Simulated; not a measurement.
# Magnetic order in a calculation of VF₃

VF₃ in the triclinic space group P1̄. Collinear spins, PBEsol+U. Red arrows stand for moments up, blue ones for moments down; the arrows' direction in space is only a way to draw them. Other atoms are drawn small. Thin lines mark a cell that repeats in the calculation.

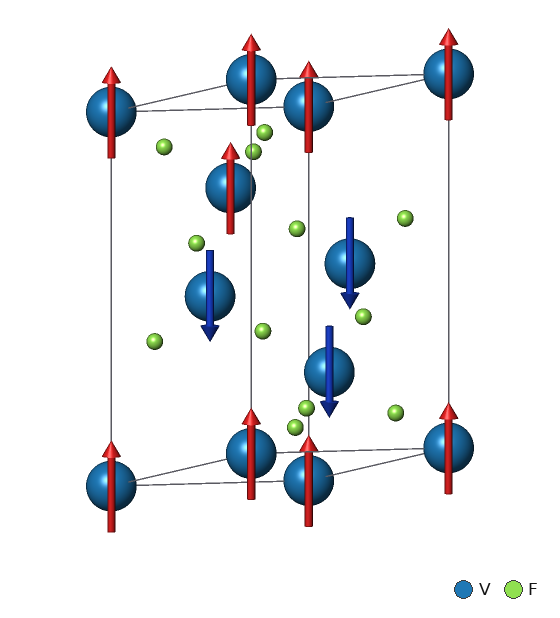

The V atoms carry 1.51 μB each, as the program attributes them to the atoms. Counted once each, as many moments point up as down, so the order is antiferromagnetic; the picture shows some atoms more than once. Seen from any one V atom, of the 6 V at 3.68 Å, 3 are parallel and 3 antiparallel; all four V at 5.05 Å are parallel; both V at 5.09 Å are parallel. Whether this order is the lowest in energy takes runs of other orders to tell.

Cost of the run (SCF, PBEsol+U, spin-polarised, VF3, 16 atoms, k-mesh 8×8×4, cutoff 420 eV): 2.3 min of wall time on 4 threads of Arm Neoverse V2, shared host.
